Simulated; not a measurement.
## B$_{24}$HN$_{24}$ (charge −1): single-point calculation

- system: B$_{24}$HN$_{24}$ (defect cell, 49 atoms in the cell, total charge −1)
- method: DFT, PBE, plane waves, PAW, no spin polarisation

The structure derives from a Materials Project entry.

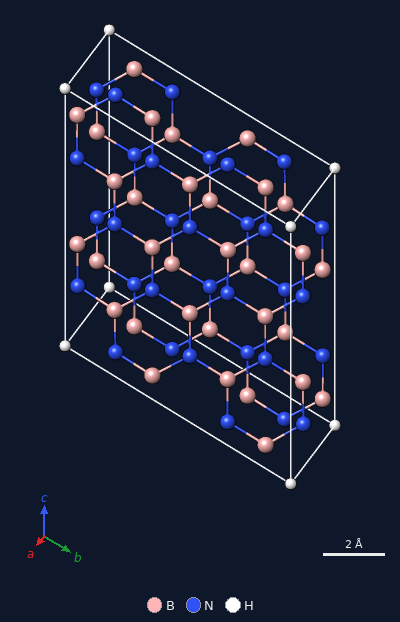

Figure 1. The structure as given in the input (ball-and-stick view of the cell of the calculation, seen slightly off an axis).

Input file
```yaml
crystal:
  lattice:
    - [0.0, 0.0, 8.3431635353]
    - [7.5365434309, -4.3512253786, 0.0]
    - [0.0, 8.7024507571, 0.0]
  atoms:
    - { symbol: B, position: [0.2767335284, 0.0, 0.1653737238] }
    - { symbol: B, position: [0.2729415293, 0.499644191, 0.1664505969] }
    - { symbol: B, position: [0.278185023, 0.3325267612, 0.3325267612] }
    - { symbol: B, position: [0.2729415293, 0.1664505969, 0.499644191] }
    - { symbol: B, position: [0.278185023, 0.0, 0.6674732388] }
    - { symbol: B, position: [0.2729415293, 0.8335494031, 0.3331935941] }
    - { symbol: B, position: [0.2729415293, 0.6668064059, 0.500355809] }
    - { symbol: B, position: [0.2729415293, 0.500355809, 0.6668064059] }
    - { symbol: B, position: [0.2729415293, 0.3331935941, 0.8335494031] }
    - { symbol: B, position: [0.2767335284, 0.1653737238, 0.0] }
    - { symbol: B, position: [0.2767335284, 0.8346262762, 0.8346262762] }
    - { symbol: B, position: [0.278185023, 0.6674732388, 0.0] }
    - { symbol: B, position: [0.7232664716, 0.1653737238, 0.1653737238] }
    - { symbol: B, position: [0.7270584707, 0.6668064059, 0.1664505969] }
    - { symbol: B, position: [0.7270584707, 0.499644191, 0.3331935941] }
    - { symbol: B, position: [0.7270584707, 0.3331935941, 0.499644191] }
    - { symbol: B, position: [0.7270584707, 0.1664505969, 0.6668064059] }
    - { symbol: B, position: [0.721814977, 0.0, 0.3325267612] }
    - { symbol: B, position: [0.7270584707, 0.8335494031, 0.500355809] }
    - { symbol: B, position: [0.721814977, 0.6674732388, 0.6674732388] }
    - { symbol: B, position: [0.7270584707, 0.500355809, 0.8335494031] }
    - { symbol: B, position: [0.721814977, 0.3325267612, 0.0] }
    - { symbol: B, position: [0.7232664716, 0.0, 0.8346262762] }
    - { symbol: B, position: [0.7232664716, 0.8346262762, 1.0] }
    - { symbol: "N", position: [0.7134760689, 0.0, 0.1674289508] }
    - { symbol: "N", position: [0.7264404445, 0.5001341051, 0.1666590963] }
    - { symbol: "N", position: [0.7268232461, 0.332988193, 0.332988193] }
    - { symbol: "N", position: [0.7264404445, 0.1666590963, 0.5001341051] }
    - { symbol: "N", position: [0.7268232461, 0.0, 0.667011807] }
    - { symbol: "N", position: [0.7264404445, 0.8333409037, 0.3334750088] }
    - { symbol: "N", position: [0.7264404445, 0.6665249912, 0.4998658949] }
    - { symbol: "N", position: [0.7264404445, 0.4998658949, 0.6665249912] }
    - { symbol: "N", position: [0.7264404445, 0.3334750088, 0.8333409037] }
    - { symbol: "N", position: [0.7134760689, 0.1674289508, 0.0] }
    - { symbol: "N", position: [0.7134760689, 0.8325710492, 0.8325710492] }
    - { symbol: "N", position: [0.7268232461, 0.667011807, 0.0] }
    - { symbol: "N", position: [0.2865239311, 0.1674289508, 0.1674289508] }
    - { symbol: "N", position: [0.2735595555, 0.6665249912, 0.1666590963] }
    - { symbol: "N", position: [0.2735595555, 0.5001341051, 0.3334750088] }
    - { symbol: "N", position: [0.2735595555, 0.3334750088, 0.5001341051] }
    - { symbol: "N", position: [0.2735595555, 0.1666590963, 0.6665249912] }
    - { symbol: "N", position: [0.2731767539, 0.0, 0.332988193] }
    - { symbol: "N", position: [0.2735595555, 0.8333409037, 0.4998658949] }
    - { symbol: "N", position: [0.2731767539, 0.667011807, 0.667011807] }
    - { symbol: "N", position: [0.2735595555, 0.4998658949, 0.8333409037] }
    - { symbol: "N", position: [0.2731767539, 0.332988193, 0.0] }
    - { symbol: "N", position: [0.2865239311, 0.0, 0.8325710492] }
    - { symbol: "N", position: [0.2865239311, 0.8325710492, 1.0] }
    - { symbol: H, position: [0.0, 0.0, 0.0] }
  host:
    lattice:
      - [2.5121811436, 0.0, 0.0]
      - [-1.2560905718, 2.1756126893, 0.0]
      - [0.0, 0.0, 8.3431635353]
    atoms:
      - { symbol: B, position: [0.3333333333, 0.6666666667, 0.25] }
      - { symbol: B, position: [0.6666666667, 0.3333333333, 0.75] }
      - { symbol: "N", position: [0.3333333333, 0.6666666667, 0.75] }
      - { symbol: "N", position: [0.6666666667, 0.3333333333, 0.25] }
total_charge: -1
basis:
  ecutwfc: 420
  xc_grid: 2
kpoints:
  mp_grid: { grid: [2, 2, 2], shift: [0.0, 0.0, 0.0] }
hamiltonian:
  xc: pbe
scf:
  occupations: { method: gaussian, width: 0.01 }
  mixing: { preconditioner: resta }
  n_extra_bands: 8
output:
  forces: true
  eigenvalues: true
```

Machine: 4 threads of Intel Xeon (Granite Rapids), 64 GiB of memory available, shared host.

Run as:
```bash
dft run input.yaml --threads 4 --pin off --max-ram 6144MiB --backend cpu --events-out ev --progress --plain --runs-dir out
```

What the program printed
```
scf.n_extra_bands = 8 over 97 filled bands (N_el = 194.0): the run solves 105 bands
Engine: dft, x86_64-unknown-linux-gnu
Pseudopotentials: kind: paw
Pseudopotential: B, paw, valence charge 3, recommended cutoff 420 eV (normal), B.paw
Pseudopotential: N, paw, valence charge 5, recommended cutoff 420 eV (normal), N.paw
Pseudopotential: H, paw, valence charge 1, recommended cutoff 420 eV (normal), H.paw
Functional definition: PBE
  parameter kappa = 0.804
  parameter beta = 0.06672455060314922
  exchange = pbe_x(kappa = kappa, mu = beta*pi^2/3)
  correlation = pbe_c(beta = beta)
Crystal: 49 atoms, lattice volume = 547.198 Å³
Basis set: ecut = 420 eV, 10701 PW (Γ), exchange–correlation on 120×120×120 points (8 copies of the dense FFT grid, shifted against one another)
Bands: 105, of which v1, the nominal top of the filled ones, is band 97 counted from 1 (96 counted from 0)
Symmetry: 12 space group operations
Space group: P-31m (ITA 162), of the structure as read, at distance tolerance 8.2e-5 Å
k-points: 4 of 8
Non-local potential: B, projectors of the file, l = 0: 2, l = 1: 2, l = 2: 1
Non-local potential: N, projectors of the file, l = 0: 2, l = 1: 2, l = 2: 1
Non-local potential: H, projectors of the file, l = 0: 2, l = 1: 1
PAW form: soft (Blöchl's): semilocal exchange-correlation on the pseudo side does not see the compensation charge
PAW one-centre angular grid: B, 110 points (default); XC on 64 Gauss nodes
PAW one-centre angular grid: N, 110 points (default); XC on 64 Gauss nodes
PAW one-centre angular grid: H, 110 points (default); XC on 64 Gauss nodes
Initial density: superposition of atomic densities (neutral atoms scaled as one to the charged cell's electrons: chi_scale 0, normalization atom), corrected by the library's trained network
Initial wavefunctions: pseudopotential atomic-orbital guess
Functional: x = pbe(κ = 0.804, μ = 0.2195149727645171), c = pbe(β = 0.06672455060314922)
SCF iter   1: F=—  HF=-13027.445495 eV  |F-HF|=—  |Δ(HF+E_count)|=         —  Δρ=1.53e-2  dr2=2.79e0  ethr=1.77e-3  ⟨swp⟩=6.8  Hψ=2094  notcnv=0
preconditioner: resta → Resta (q_TF=auto, 2.295 Å⁻¹)  ε∞=4.4, the Penn estimate 4.417388009561216  [insulator: Δε(μ)=3.547 eV  Ē_g=11.960 eV  σ=0.010 eV  W_gap=1.00  ℏωp=22.1 eV]
SCF iter   2: F=—  HF=-13026.688323 eV  |F-HF|=—  |Δ(HF+E_count)|=   7.57e-1  Δρ=5.49e-3  dr2=6.77e-1  ethr=1.44e-3  ⟨swp⟩=2.2  Hψ=549  notcnv=0  defer=7
SCF iter   3: F=—  HF=-13026.479339 eV  |F-HF|=—  |Δ(HF+E_count)|=   2.09e-1  Δρ=3.21e-3  dr2=7.57e-2  ethr=3.49e-4  ⟨swp⟩=3.5  Hψ=715  notcnv=0  defer=9
SCF iter   4: F=—  HF=-13026.471635 eV  |F-HF|=—  |Δ(HF+E_count)|=   7.70e-3  Δρ=1.55e-3  dr2=1.75e-2  ethr=3.90e-5  ⟨swp⟩=2.0  Hψ=775  notcnv=0  defer=9
SCF iter   5: F=—  HF=-13026.474761 eV  |F-HF|=—  |Δ(HF+E_count)|=   3.13e-3  Δρ=2.99e-4  dr2=1.20e-3  ethr=9.00e-6  ⟨swp⟩=2.2  Hψ=613  notcnv=0  defer=9
SCF iter   6: F=—  HF=-13026.475676 eV  |F-HF|=—  |Δ(HF+E_count)|=   9.15e-4  Δρ=1.46e-4  dr2=2.77e-4  ethr=6.20e-7  ⟨swp⟩=3.0  Hψ=772  notcnv=0  defer=9
SCF iter   7: F=—  HF=-13026.475711 eV  |F-HF|=—  |Δ(HF+E_count)|=   3.47e-5  Δρ=5.49e-5  dr2=1.75e-5  ethr=1.43e-7  ⟨swp⟩=2.5  Hψ=610  notcnv=0  defer=9
SCF iter   8: F=—  HF=-13026.475654 eV  |F-HF|=—  |Δ(HF+E_count)|=   5.70e-5  Δρ=2.17e-5  dr2=3.18e-6  ethr=9.00e-9  ⟨swp⟩=3.0  Hψ=803  notcnv=0  defer=9
SCF iter   9: F=—  HF=-13026.475655 eV  |F-HF|=—  |Δ(HF+E_count)|=   7.13e-7  Δρ=3.81e-6  dr2=1.71e-7  ethr=1.64e-9  ⟨swp⟩=2.8  Hψ=706  notcnv=0  defer=9
SCF iter  10: F=-13026.475655 eV  HF=-13026.475655 eV  |F-HF|=2.42e-8  |Δ(HF+E_count)|=   2.70e-7  Δρ=1.22e-6  dr2=1.50e-8  ethr=5.15e-11  ⟨swp⟩=12.5  Hψ=1800  notcnv=0
SCF 1 converged in 10 iterations: F = -13026.475655 eV  dr2 = 1.50e-8
  greatest PAW one-centre occupation: 0.798 electrons in one spin orbital (limit 2), on the N atom at site 47 (counted from 0), in its partial waves of l = 0
```

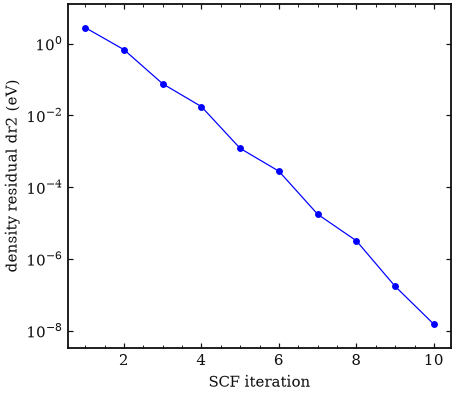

Figure 2. Convergence of the self-consistent field: density residual dr2 against the SCF iteration. The residual falls at every step.

```
SCF converged after 10 iterations
Free energy (F): -13026.475655 eV
Harris-Foulkes:  -13026.475655 eV  (|F-HF|=2.42e-8)
Internal energy: -13026.475655 eV  (E = F + TS)
E sigma→0 (E₀):  -13026.475655 eV
Fermi energy:    6.274097 eV
--- Per-component energies (eV) ---
  E_band       = -879.061253
  E_kinetic    = 4409.198300
  E_local      = -11922.202964  (includes V_loc(G=0)·N_el)
  E_nonlocal   = 1387.805177
  E_hartree    = 4276.655407
  E_xc         = -2223.982573
  E_vxc        = -2759.424563  (∫ρ·V_xc dr)
  E_paw        = -4963.146343  (= ΣΔE_a)
  E_vpaw       = -547.749032  (= ΣTr[D̂ρ^β])
  E_aug_tail   = 0.001319  (compensation charges beyond the density's cutoff)
  E_ewald      = -3990.803978
  E_smearing   = -0.000000  (= −TS)
  E_closure    = -0.000000  (closes the sum)
  E_deformation_potential = -10.821741  (in the stress; not in F)
  Σ components = -13026.475655   (vs F -13026.475655, Δ=0.00e0)
--- Forces (eV/Å), atoms counted from 1 ---
  atom   1  B      0.00000000     0.00073291    -0.00419239
  atom   2  B      0.00227633    -0.00114325    -0.00671914
  atom   3  B      0.00587511     0.00339200    -0.01040983
  atom   4  B      0.00014808     0.00254298    -0.00671914
  atom   5  B     -0.00000000    -0.00678400    -0.01040983
  atom   6  B     -0.00014808     0.00254298    -0.00671914
  atom   7  B     -0.00212825    -0.00139973    -0.00671914
  atom   8  B     -0.00227633    -0.00114325    -0.00671914
  atom   9  B      0.00212825    -0.00139973    -0.00671914
  atom  10  B      0.00063472    -0.00036646    -0.00419239
  atom  11  B     -0.00063472    -0.00036646    -0.00419239
  atom  12  B     -0.00587511     0.00339200    -0.01040983
  atom  13  B      0.00063472     0.00036646     0.00419239
  atom  14  B     -0.00212825     0.00139973     0.00671914
  atom  15  B      0.00227633     0.00114325     0.00671914
  atom  16  B      0.00212825     0.00139973     0.00671914
  atom  17  B      0.00014808    -0.00254298     0.00671914
  atom  18  B      0.00000000     0.00678400     0.01040983
  atom  19  B     -0.00014808    -0.00254298     0.00671914
  atom  20  B     -0.00587511    -0.00339200     0.01040983
  atom  21  B     -0.00227633     0.00114325     0.00671914
  atom  22  B      0.00587511    -0.00339200     0.01040983
  atom  23  B     -0.00000000    -0.00073291     0.00419239
  atom  24  B     -0.00063472     0.00036646     0.00419239
  atom  25  N     -0.00000000    -0.00069172    -0.00620448
  atom  26  N     -0.00328205     0.00094553    -0.00290120
  atom  27  N      0.00155276     0.00089649    -0.00482670
  atom  28  N     -0.00082217    -0.00331510    -0.00290120
  atom  29  N     -0.00000000    -0.00179298    -0.00482670
  atom  30  N      0.00082217    -0.00331510    -0.00290120
  atom  31  N      0.00245988     0.00236957    -0.00290120
  atom  32  N      0.00328205     0.00094553    -0.00290120
  atom  33  N     -0.00245988     0.00236957    -0.00290120
  atom  34  N     -0.00059905     0.00034586    -0.00620448
  atom  35  N      0.00059905     0.00034586    -0.00620448
  atom  36  N     -0.00155276     0.00089649    -0.00482670
  atom  37  N     -0.00059905    -0.00034586     0.00620448
  atom  38  N      0.00245988    -0.00236957     0.00290120
  atom  39  N     -0.00328205    -0.00094553     0.00290120
  atom  40  N     -0.00245988    -0.00236957     0.00290120
  atom  41  N     -0.00082217     0.00331510     0.00290120
  atom  42  N      0.00000000     0.00179298     0.00482670
  atom  43  N      0.00082217     0.00331510     0.00290120
  atom  44  N     -0.00155276    -0.00089649     0.00482670
  atom  45  N      0.00328205    -0.00094553     0.00290120
  atom  46  N      0.00155276    -0.00089649     0.00482670
  atom  47  N      0.00000000     0.00069172     0.00620448
  atom  48  N      0.00059905    -0.00034586     0.00620448
  atom  49  H      0.00000000    -0.00000000    -0.00000000
  max |Σ_I F_I| component: 2.86e-17 eV/Å
--- Band table (eV) ---
  k-point 0: bands = ["-15.1741", "-15.1095", "-13.7411", "-13.7029", "-13.7029", "-13.6943", "-13.6551", "-13.6551", "-13.6305", "-13.6305", "-13.5783", "-13.5783", "-13.5593", "-13.5003", "-12.0885", "-12.0885", "-12.0831", "-12.0737", "-12.0737", "-12.0701", "-11.4983", "-11.4983", "-11.4976", "-11.4976", "-6.3909", "-6.3887", "-6.3887", "-6.3752", "-6.3747", "-6.3747", "-5.4027", "-5.3967", "-5.3688", "-5.3613", "-4.6818", "-4.6818", "-4.6816", "-4.6816", "-3.1348", "-3.0459", "-3.0437", "-3.0437", "-3.0410", "-3.0410", "-3.0405", "-3.0379", "-3.0281", "-3.0281", "-3.0273", "-3.0273", "-2.9979", "-2.3381", "-1.6753", "-1.6646", "-1.6646", "-1.6640", "-1.6554", "-1.6554", "-1.4635", "-1.4635", "-1.4600", "-1.4600", "-1.4595", "-1.4494", "-1.4233", "-1.4233", "-1.4069", "-1.4069", "-1.3955", "-1.3824", "-1.0881", "-1.0277", "-1.0277", "-0.9225", "-0.9091", "-0.9091", "-0.4811", "-0.4262", "-0.4262", "-0.2953", "-0.2953", "-0.1913", "1.1148", "1.1148", "1.1210", "1.1210", "1.4174", "1.4477", "1.4477", "1.7198", "1.7504", "1.7504", "2.4765", "2.4765", "2.4825", "2.4825", "5.2876", "6.9735", "6.9735", "7.0601", "7.1305", "7.1305", "7.2069", "7.2069", "7.4312"]
  k-point 1: bands = ["-14.8172", "-14.7585", "-14.7397", "-14.6763", "-14.0257", "-14.0078", "-13.9722", "-13.9514", "-12.7713", "-12.7582", "-12.7572", "-12.7507", "-12.7157", "-12.6996", "-12.6953", "-12.6883", "-12.2076", "-12.2035", "-12.1787", "-12.1731", "-11.8754", "-11.8644", "-11.8012", "-11.7880", "-6.1084", "-6.0921", "-6.0313", "-6.0130", "-5.1565", "-5.1553", "-5.1497", "-5.1439", "-5.1435", "-5.1398", "-5.1335", "-5.1292", "-5.0500", "-5.0456", "-5.0447", "-5.0284", "-3.3962", "-3.3839", "-3.3833", "-3.3716", "-3.0311", "-3.0182", "-2.9634", "-2.9495", "-2.6318", "-2.6312", "-2.6203", "-2.6148", "-2.5908", "-2.4877", "-1.8943", "-1.7764", "-1.7558", "-1.7537", "-1.7485", "-1.7456", "-1.6790", "-1.6758", "-1.6734", "-1.6659", "-1.4912", "-1.4799", "-0.8407", "-0.8068", "-0.5045", "-0.4982", "-0.4829", "-0.4741", "-0.3826", "-0.3749", "-0.3049", "-0.2959", "0.2972", "0.3057", "0.3220", "0.3322", "0.3581", "0.3717", "0.3987", "0.4717", "0.8172", "0.8422", "0.8873", "0.9050", "1.1553", "1.1907", "1.5776", "1.6170", "1.7718", "1.8721", "2.0148", "2.1386", "5.3721", "7.0790", "7.2334", "7.4172", "7.4948", "7.5284", "8.0348", "8.1328", "8.1611"]
  k-point 2: bands = ["-15.1667", "-15.1173", "-13.7352", "-13.7005", "-13.6973", "-13.6973", "-13.6610", "-13.6610", "-13.6255", "-13.6255", "-13.5835", "-13.5835", "-13.5538", "-13.5060", "-12.0873", "-12.0873", "-12.0820", "-12.0750", "-12.0750", "-12.0714", "-11.4982", "-11.4982", "-11.4977", "-11.4977", "-6.3882", "-6.3872", "-6.3872", "-6.3783", "-6.3766", "-6.3766", "-5.3990", "-5.3922", "-5.3725", "-5.3659", "-4.6820", "-4.6820", "-4.6818", "-4.6818", "-3.0693", "-3.0548", "-3.0433", "-3.0433", "-3.0418", "-3.0415", "-3.0415", "-3.0377", "-3.0289", "-3.0289", "-3.0286", "-3.0286", "-2.9071", "-2.5231", "-1.6747", "-1.6653", "-1.6642", "-1.6642", "-1.6561", "-1.6561", "-1.4641", "-1.4641", "-1.4583", "-1.4572", "-1.4572", "-1.4512", "-1.4227", "-1.4227", "-1.4074", "-1.4074", "-1.3940", "-1.3845", "-0.9624", "-0.9051", "-0.9051", "-0.7994", "-0.7994", "-0.7558", "-0.6273", "-0.5698", "-0.5698", "-0.4281", "-0.4281", "-0.3965", "1.1175", "1.1175", "1.1195", "1.1195", "1.4688", "1.4989", "1.4989", "1.6681", "1.6967", "1.6967", "2.4807", "2.4807", "2.4849", "2.4849", "5.5271", "7.0322", "7.0322", "7.1064", "7.1064", "7.1102", "7.2112", "7.2112", "7.4302"]
  k-point 3: bands = ["-14.8101", "-14.7659", "-14.7329", "-14.6833", "-14.0197", "-14.0017", "-13.9781", "-13.9575", "-12.7681", "-12.7564", "-12.7553", "-12.7493", "-12.7166", "-12.7027", "-12.6973", "-12.6907", "-12.2045", "-12.2008", "-12.1819", "-12.1760", "-11.8742", "-11.8655", "-11.8002", "-11.7889", "-6.1065", "-6.0942", "-6.0290", "-6.0156", "-5.1558", "-5.1537", "-5.1483", "-5.1453", "-5.1451", "-5.1413", "-5.1327", "-5.1302", "-5.0506", "-5.0456", "-5.0418", "-5.0317", "-3.3952", "-3.3854", "-3.3821", "-3.3733", "-3.0300", "-3.0192", "-2.9625", "-2.9502", "-2.6338", "-2.6214", "-2.6192", "-2.6185", "-2.4523", "-2.3478", "-2.0623", "-1.9546", "-1.7550", "-1.7549", "-1.7500", "-1.7461", "-1.6782", "-1.6779", "-1.6732", "-1.6677", "-1.3555", "-1.3489", "-0.9888", "-0.9813", "-0.5037", "-0.4984", "-0.4819", "-0.4748", "-0.3782", "-0.3760", "-0.2994", "-0.2978", "0.3328", "0.3428", "0.3523", "0.3623", "0.4204", "0.4326", "0.4798", "0.5262", "0.7026", "0.7123", "0.7830", "0.8061", "1.2408", "1.2645", "1.4825", "1.5404", "1.8150", "1.9148", "1.9699", "2.0979", "5.5746", "7.1368", "7.2398", "7.3235", "7.4922", "8.0684", "8.1251", "8.2037", "8.2110"]
```

Summary

```tsv
quantity	value
outcome	converged
electrons treated	194
free energy	−13026.4757 eV
Fermi energy	6.274 eV
gap on the k-point mesh	1.40 eV
largest force (length of the vector)	0.012 eV/Å
wall time	4.5 s (CPU time 15 s)
peak memory	1.7 GiB
```

Notes

Settings chosen away from the usual ones: scf.mixing.preconditioner set to resta; scf.n_extra_bands set to 8.
